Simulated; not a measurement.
# Neighbours in GaAs, shell by shell

GaAs in the cubic space group F4̄3m; a = 5.603 Å. Cell and atoms were relaxed with LDA.

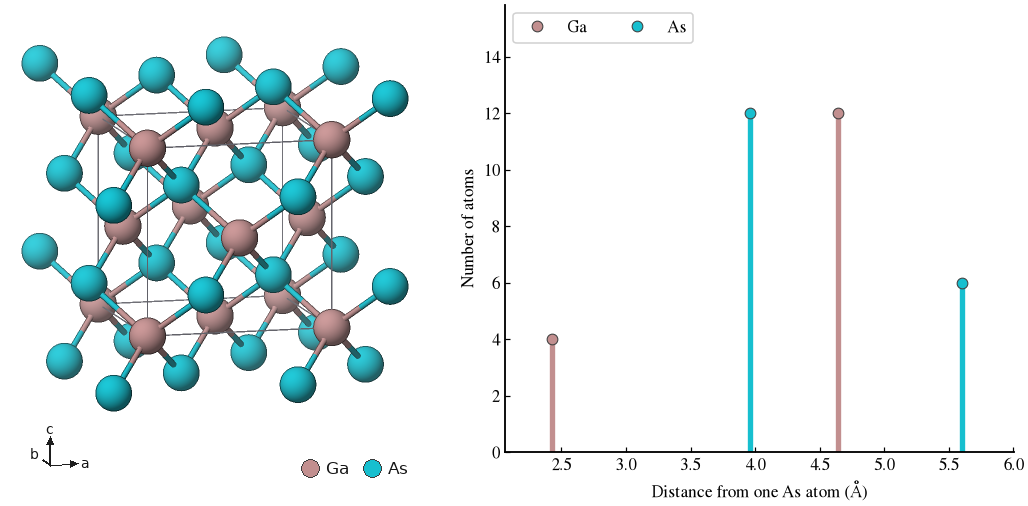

Counting outward from one As, the atoms come in shells: 4 Ga at 2.43 Å, 12 As at 3.96 Å, 12 Ga at 4.65 Å and 6 As at 5.60 Å. A pair distribution function has its peaks at these distances, each broadened by the atoms' motion. The nearest other As atoms lie 3.96 Å away, 1.63 times as far as the first shell.

| distance (Å) | element | atoms |
| --- | --- | --- |
| 2.426 | Ga | 4 |
| 3.962 | As | 12 |
| 4.645 | Ga | 12 |
| 5.603 | As | 6 |

Run time: 4.9 s on 4 threads of Arm Neoverse V2, shared host (cell relaxation, LDA, GaAs, 2 atoms, k-mesh 10×10×10, cutoff 420 eV).
